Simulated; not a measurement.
# Single-point calculation, with input and output: TaGa32As16P15 (charge −1) (part 1 of 3)

TaGa32As16P15 (defect cell, 64 atoms in the cell, total charge −1), computed with DFT PBE, scalar-relativistic, plane waves, PAW, spin-polarised.

The structure derives from a Materials Project entry.

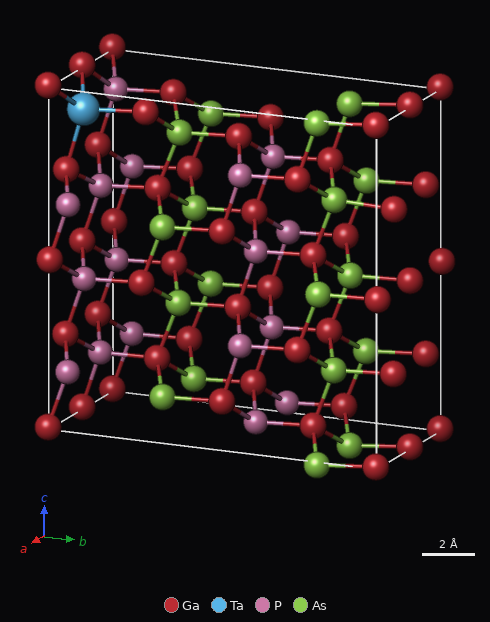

The input geometry (ball-and-stick view of the cell of the calculation, seen slightly off an axis). An atom can appear more than once, as a periodic image.

## Input file
```yaml
crystal:
  lattice:
    - [-7.860437, 1.0e-06, 1.0e-06]
    - [1.965109, 1.134556, -12.83453]
    - [1.0e-06, -13.614677, 0.0]
  atoms:
    - { symbol: Ga, position: [0.6249545659, 0.5064037095, 0.8748991536] }
    - { symbol: Ga, position: [0.1281969363, 0.5058458894, 0.8744860979] }
    - { symbol: Ga, position: [0.375989629, 0.5050050592, 0.6255068792] }
    - { symbol: Ga, position: [0.2501918616, 0.0031570843, 0.7491503962] }
    - { symbol: Ga, position: [0.8759073643, 0.5041694703, 0.6253953268] }
    - { symbol: Ga, position: [0.749100888, 0.0042940262, 0.7333128847], spin: 0.2 }
    - { symbol: Ga, position: [0.125870112, 0.5038710468, 0.375741709] }
    - { symbol: Ga, position: [0.0028178138, 0.0039477718, 0.4976329723] }
    - { symbol: Ga, position: [0.6260237153, 0.5035997312, 0.3754035039] }
    - { symbol: Ga, position: [0.498548737, 0.0038539467, 0.4967587852] }
    - { symbol: Ga, position: [0.8751966561, 0.5040298459, 0.1271471696] }
    - { symbol: Ga, position: [0.7512038946, 0.0024171463, 0.2519113377] }
    - { symbol: Ga, position: [0.3759204011, 0.5019256089, 0.1256371239] }
    - { symbol: Ga, position: [0.2508394532, 0.0031372242, 0.254373422] }
    - { symbol: Ga, position: [0.4895017191, 0.0018170678, 0.0092489606], spin: 0.2 }
    - { symbol: Ga, position: [0.0131355067, 0.0006113623, 0.0085854223], spin: 0.2 }
    - { symbol: Ga, position: [0.8131712145, 0.25880464, 0.9383337781], spin: 0.2 }
    - { symbol: Ga, position: [0.3108902818, 0.2448792194, 0.9375115241] }
    - { symbol: Ga, position: [0.5607916096, 0.2464197788, 0.6861092179] }
    - { symbol: Ga, position: [0.4369924046, 0.7487901494, 0.8124697811] }
    - { symbol: Ga, position: [0.0609540836, 0.246252116, 0.686252159] }
    - { symbol: Ga, position: [0.9370611505, 0.7466537748, 0.8123535348] }
    - { symbol: Ga, position: [0.3109283593, 0.2471809591, 0.4374857635] }
    - { symbol: Ga, position: [0.1861178098, 0.7461841519, 0.5617818221] }
    - { symbol: Ga, position: [0.8107587204, 0.2458591226, 0.4371597691] }
    - { symbol: Ga, position: [0.6856438463, 0.7450618285, 0.561612956] }
    - { symbol: Ga, position: [0.0616734706, 0.244623019, 0.1881125084] }
    - { symbol: Ga, position: [0.936493665, 0.7458909614, 0.3128818707] }
    - { symbol: Ga, position: [0.5600089075, 0.244653065, 0.1882422166] }
    - { symbol: Ga, position: [0.4362137024, 0.7448231551, 0.3123806606] }
    - { symbol: Ga, position: [0.6863620714, 0.7449726525, 0.0629152108] }
    - { symbol: Ga, position: [0.1852768291, 0.7413409036, 0.0639631409] }
    - { symbol: Ta, position: [0.7664843325, 0.0606346174, 0.9178140555], spin: 0.2 }
    - { symbol: P, position: [0.266263246, 0.0611428867, 0.9208350761] }
    - { symbol: P, position: [0.5092924994, 0.0629324065, 0.6657588943] }
    - { symbol: P, position: [0.3918606413, 0.5655802875, 0.7961851984] }
    - { symbol: P, position: [0.0200315076, 0.0628408875, 0.6669645443] }
    - { symbol: P, position: [0.890726926, 0.5629401431, 0.7965754198] }
    - { symbol: P, position: [0.265499642, 0.0637341788, 0.4218279916] }
    - { symbol: P, position: [0.140466666, 0.5627048883, 0.5467569636] }
    - { symbol: P, position: [0.7657569731, 0.0623763074, 0.4218231359] }
    - { symbol: P, position: [0.6404699761, 0.5619471224, 0.5464190266] }
    - { symbol: P, position: [0.017986349, 0.0612183263, 0.1772364074] }
    - { symbol: P, position: [0.8907644418, 0.5627644295, 0.2977841619] }
    - { symbol: P, position: [0.5135920945, 0.0615999174, 0.1780343944] }
    - { symbol: P, position: [0.3904680685, 0.5613734057, 0.2966454741] }
    - { symbol: P, position: [0.6402933979, 0.5612798848, 0.0469873273] }
    - { symbol: P, position: [0.1392711126, 0.5585358848, 0.0468821787] }
    - { symbol: As, position: [0.954643606, 0.8094411984, 0.9852910478] }
    - { symbol: As, position: [0.4509740539, 0.81045535, 0.9858162793] }
    - { symbol: As, position: [0.7040234666, 0.8133903481, 0.7334657731] }
    - { symbol: As, position: [0.5743616297, 0.3157990369, 0.857687444] }
    - { symbol: As, position: [0.2028187444, 0.813224283, 0.7336241584] }
    - { symbol: As, position: [0.0819194478, 0.3151557254, 0.8579113415] }
    - { symbol: As, position: [0.4529687532, 0.8128474744, 0.4839026156] }
    - { symbol: As, position: [0.3278450904, 0.3143409994, 0.6091915993] }
    - { symbol: As, position: [0.952530031, 0.8131633497, 0.4845772195] }
    - { symbol: As, position: [0.8278191598, 0.3132104563, 0.608868061] }
    - { symbol: As, position: [0.2033288771, 0.8120687972, 0.2348478772] }
    - { symbol: As, position: [0.0772950111, 0.313199147, 0.3594061219] }
    - { symbol: As, position: [0.7029733401, 0.8119871374, 0.2345703051] }
    - { symbol: As, position: [0.5779092918, 0.3131364531, 0.3595030947] }
    - { symbol: As, position: [0.8278449283, 0.3134869436, 0.1122564412] }
    - { symbol: As, position: [0.3276789978, 0.3110586699, 0.109348738] }
magnetization:
  spin_polarized: true
total_charge: -1
basis:
  ecutwfc: 420
  fft_grid_basis: typed
kpoints:
  mp_grid: { grid: [2, 1, 1] }
hamiltonian:
  xc: pbe
  pseudopotentials: { kind: paw }
scf:
  occupations: { method: gaussian, width: 0.05 }
output:
  forces: true
  stress: false
  eigenvalues: true
  bader: true
  write_density: true
  volumetric_format: npy
  populations: true
```

Hardware: 8 threads of Arm Neoverse N1, 98 GiB of memory available, shared host.

Command:
```bash
dft run input.yaml --threads 8 --pin off --max-ram 16384MiB --backend cpu --events-out ev --progress --plain --runs-dir out
```

## The program's output
```
Engine: dft, aarch64-unknown-linux-gnu
Pseudopotentials: kind: paw
Pseudopotential: Ga, paw, valence charge 13, recommended cutoff 420 eV (normal), Ga.paw
Pseudopotential: Ta, paw, valence charge 13, recommended cutoff 420 eV (normal), Ta.paw
Pseudopotential: P, paw, valence charge 5, recommended cutoff 420 eV (normal), P.paw
Pseudopotential: As, paw, valence charge 15, recommended cutoff 420 eV (normal), As.paw
Functional definition: PBE
  parameter kappa = 0.804
  parameter beta = 0.06672455060314922
  exchange = pbe_x(kappa = kappa, mu = beta*pi^2/3)
  correlation = pbe_c(beta = beta)
Crystal: 64 atoms, lattice volume = 1373.517 Å³
Basis set: ecut = 420 eV, 26857 PW (Γ), exchange–correlation on 108×180×192 points (8 copies of the dense FFT grid, shifted against one another)
Bands: 448, of which v1, the nominal top of the filled ones, is band 373 counted from 1 (372 counted from 0)
Symmetry: 1 space group operations
Space group: P1 (ITA 1), of the structure as read, at distance tolerance 1.1e-4 Å
Magnetic group: BNS 1.1 (UNI 1), of the structure as read, at distance tolerance 1.1e-4 Å
k-points: 2
Non-local potential: Ga, projectors of the file, l = 0: 2, l = 1: 2, l = 2: 3, l = 3: 1
Non-local potential: Ta, projectors of the file, l = 0: 3, l = 1: 2, l = 2: 2, l = 3: 1
Non-local potential: P, projectors of the file, l = 0: 2, l = 1: 2, l = 2: 2
Non-local potential: As, projectors of the file, l = 0: 2, l = 1: 2, l = 2: 3, l = 3: 1
PAW form: soft (Blöchl's): semilocal exchange-correlation on the pseudo side does not see the compensation charge
PAW one-centre angular grid: Ga, 590 points (default); XC on 64 Gauss nodes
PAW one-centre angular grid: Ta, 590 points (default); XC on 64 Gauss nodes
PAW one-centre angular grid: P, 110 points (default); XC on 64 Gauss nodes
PAW one-centre angular grid: As, 590 points (default); XC on 64 Gauss nodes
Initial density: superposition of atomic densities (chi_scale 0.1, normalization cell, long waves kept (reshape's long-wave potential 0.25 eV rms))
Starting moments: Σ|m| = 1 μB on 5 of 64 sites
Initial wavefunctions: pseudopotential atomic-orbital guess
Functional: x = pbe(κ = 0.804, μ = 0.2195149727645171), c = pbe(β = 0.06672455060314922)
SCF iter   1: F=—  HF=-220031.857145 eV  |F-HF|=—  |Δ(HF+E_count)|=         —  Δρ=2.27e-2 (↑2.27e-2 ↓2.10e-2)  dr2=4.68e1  dr2_m=2.45e-1  M=1.527 μB ∫|m|=1.613 μB  β_m=0.30  ethr=3.10e-3  ⟨swp⟩=6.0  Hψ=7636  notcnv=0  defer=80
Mixer restart at iter 1: flushing history
preconditioner: auto → Kerker (q_TF=auto, 2.464 Å⁻¹)  [metal: Δε(μ)=0.055 eV  Ē_g=13.346 eV  σ=0.050 eV  W_gap=0.45  n_scr=338 (ndim 8)  ℏωp=24.1 eV  f_vac=0.000  D(μ)=17.71/eV (n_scr^D=78)]
spin=Collinear: Kerker preconditioning applied to the charge; magnetization (m = ρ↑ − ρ↓) channel mixes plain (no charge-response kernel on spin).
SCF iter   2: F=—  HF=-220031.418082 eV  |F-HF|=—  |Δ(HF+E_count)|=   4.39e-1  Δρ=1.74e-2 (↑1.74e-2 ↓1.62e-2)  dr2=3.14e1  dr2_m=1.19e-1  M=1.527 μB ∫|m|=1.633 μB  β_m=0.65  ethr=3.10e-3  ⟨swp⟩=2.2  Hψ=2088  notcnv=0  defer=280
preconditioner: auto → Resta (q_TF=auto, 2.464 Å⁻¹)  ε∞=4.1  [insulator: Δε(μ)=0.091 eV  Ē_g=13.612 eV  σ=0.050 eV  W_gap=0.53  n_scr=338 (ndim 8)  ℏωp=24.1 eV  f_vac=0.000  D(μ)=15.84/eV (n_scr^D=68)  ε∞_Penn≈4.1]
spin=Collinear: Resta preconditioning applied to the charge; magnetization (m = ρ↑ − ρ↓) channel mixes plain (no charge-response kernel on spin).
SCF iter   3: F=—  HF=-220030.272837 eV  |F-HF|=—  |Δ(HF+E_count)|=    1.15e0  Δρ=7.55e-3 (↑7.55e-3 ↓5.64e-3)  dr2=4.46e0  dr2_m=7.38e-2  M=0.884 μB ∫|m|=1.111 μB  β_m=0.56  ethr=3.10e-3  ⟨swp⟩=3.0  Hψ=3003  notcnv=0  defer=280
SCF iter   4: F=—  HF=-220029.801649 eV  |F-HF|=—  |Δ(HF+E_count)|=   4.71e-1  Δρ=3.45e-3 (↑3.45e-3 ↓2.15e-3)  dr2=6.41e-1  dr2_m=2.15e-2  M=1.000 μB ∫|m|=1.183 μB  β_m=0.78  ethr=5.99e-4  ⟨swp⟩=3.8  Hψ=3284  notcnv=0  defer=272
SCF iter   5: F=—  HF=-220030.214427 eV  |F-HF|=—  |Δ(HF+E_count)|=   4.13e-1  Δρ=1.27e-3 (↑1.27e-3 ↓1.09e-3)  dr2=1.93e-1  dr2_m=9.16e-4  M=1.000 μB ∫|m|=1.151 μB  β_m=0.67  ethr=8.60e-5  ⟨swp⟩=4.0  Hψ=3445  notcnv=0  defer=272
SCF iter   6: F=—  HF=-220030.254526 eV  |F-HF|=—  |Δ(HF+E_count)|=   4.01e-2  Δρ=5.65e-4 (↑5.65e-4 ↓4.56e-4)  dr2=2.65e-2  dr2_m=3.02e-4  M=1.000 μB ∫|m|=1.151 μB  β_m=0.80  ethr=2.60e-5  ⟨swp⟩=2.8  Hψ=3517  notcnv=0  defer=276
SCF iter   7: F=—  HF=-220030.277276 eV  |F-HF|=—  |Δ(HF+E_count)|=   2.27e-2  Δρ=2.89e-4 (↑2.89e-4 ↓2.50e-4)  dr2=3.61e-3  dr2_m=8.44e-5  M=1.000 μB ∫|m|=1.151 μB  β_m=0.74  ethr=3.55e-6  ⟨swp⟩=3.0  Hψ=3319  notcnv=0  defer=277
SCF iter   8: F=—  HF=-220030.278630 eV  |F-HF|=—  |Δ(HF+E_count)|=   1.35e-3  Δρ=1.12e-4 (↑1.12e-4 ↓8.62e-5)  dr2=4.59e-4  dr2_m=2.04e-5  M=1.000 μB ∫|m|=1.150 μB  β_m=0.75  ethr=4.84e-7  ⟨swp⟩=2.2  Hψ=3122  notcnv=0  defer=277
SCF iter   9: F=—  HF=-220030.279046 eV  |F-HF|=—  |Δ(HF+E_count)|=   4.16e-4  Δρ=4.25e-5 (↑4.25e-5 ↓3.35e-5)  dr2=7.77e-5  dr2_m=4.28e-6  M=1.000 μB ∫|m|=1.151 μB  β_m=0.75  ethr=6.17e-8  ⟨swp⟩=3.0  Hψ=3294  notcnv=0  defer=277
SCF iter  10: F=—  HF=-220030.279175 eV  |F-HF|=—  |Δ(HF+E_count)|=   1.29e-4  Δρ=1.37e-5 (↑1.37e-5 ↓1.13e-5)  dr2=7.61e-6  dr2_m=7.70e-7  M=1.000 μB ∫|m|=1.151 μB  β_m=0.77  ethr=1.04e-8  ⟨swp⟩=2.8  Hψ=3328  notcnv=0  defer=277
SCF iter  11: F=—  HF=-220030.279183 eV  |F-HF|=—  |Δ(HF+E_count)|=   7.62e-6  Δρ=6.50e-6 (↑6.50e-6 ↓4.73e-6)  dr2=1.00e-6  dr2_m=1.98e-7  M=1.000 μB ∫|m|=1.152 μB  β_m=0.79  ethr=1.02e-9  ⟨swp⟩=3.0  Hψ=3362  notcnv=0  defer=277
SCF iter  12: F=—  HF=-220030.279184 eV  |F-HF|=—  |Δ(HF+E_count)|=   1.01e-6  Δρ=3.02e-6 (↑3.02e-6 ↓2.31e-6)  dr2=2.85e-7  dr2_m=4.47e-8  M=1.000 μB ∫|m|=1.152 μB  β_m=0.78  ethr=1.35e-10  ⟨swp⟩=3.0  Hψ=3290  notcnv=0  defer=277
SCF iter  13: F=—  HF=-220030.279184 eV  |F-HF|=—  |Δ(HF+E_count)|=   1.96e-7  Δρ=1.48e-6 (↑1.48e-6 ↓1.11e-6)  dr2=5.26e-8  dr2_m=8.65e-9  M=1.000 μB ∫|m|=1.152 μB  β_m=0.78  ethr=3.83e-11  ⟨swp⟩=3.0  Hψ=3293  notcnv=0  defer=277
SCF iter  14: F=—  HF=-220030.279184 eV  |F-HF|=—  |Δ(HF+E_count)|=   3.42e-8  Δρ=6.04e-7 (↑6.04e-7 ↓3.74e-7)  dr2=1.28e-8  dr2_m=1.43e-9  M=1.000 μB ∫|m|=1.152 μB  β_m=0.77  ethr=7.06e-12  ⟨swp⟩=3.0  Hψ=3303  notcnv=0  defer=277
SCF iter  15: F=-220030.279184 eV  HF=-220030.279184 eV  |F-HF|=1.43e-9  |Δ(HF+E_count)|=   7.65e-9  Δρ=2.60e-7 (↑2.60e-7 ↓1.65e-7)  dr2=2.08e-9  dr2_m=1.97e-10  M=1.000 μB ∫|m|=1.152 μB  ethr=1.72e-12  ⟨swp⟩=12.5  Hψ=10721  notcnv=0
SCF 1 converged in 15 iterations: F = -220030.279184 eV  dr2 = 2.08e-9
  greatest PAW one-centre occupation: 0.999 electrons in one spin orbital (limit 2), on the Ta atom at site 32 (counted from 0), in its partial waves of l = 0
```

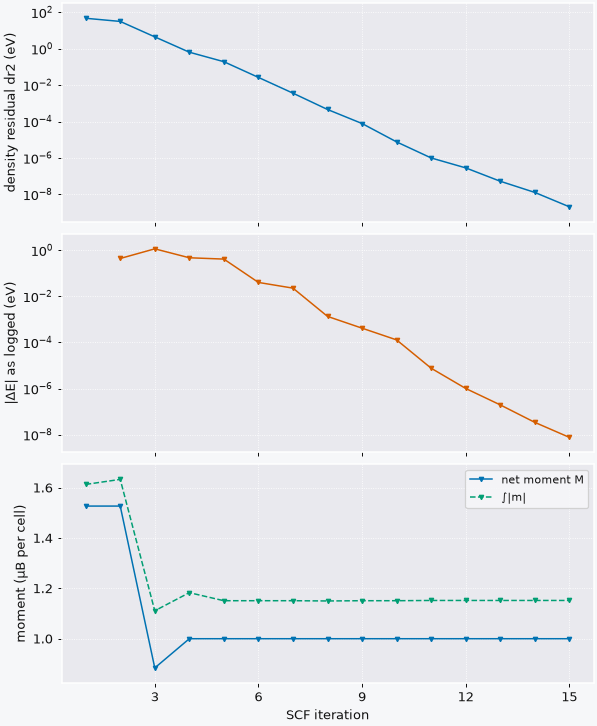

Convergence of the self-consistent field: density residual dr2, size of the energy change and magnetic moment against the SCF iteration. The residual falls at every step. The net moment goes from 1.5 to 1.0 μB per cell.

```
SCF converged after 15 iterations
Magnetization: 1.0000 μB (373.0000 up, 372.0000 down)
Absolute magnetization: 1.1511 μB (∫|ρ↑−ρ↓|, with the PAW one-centre terms)
Spin contamination: 0.0182 ħ² per cell (⟨S²⟩ above its minimum at these occupations)
```

Cost: the run behind this (64 atoms in its input) took 6.2 min of wall time on 8 threads of Arm Neoverse N1. The machine was shared with other jobs. The program was a development build.
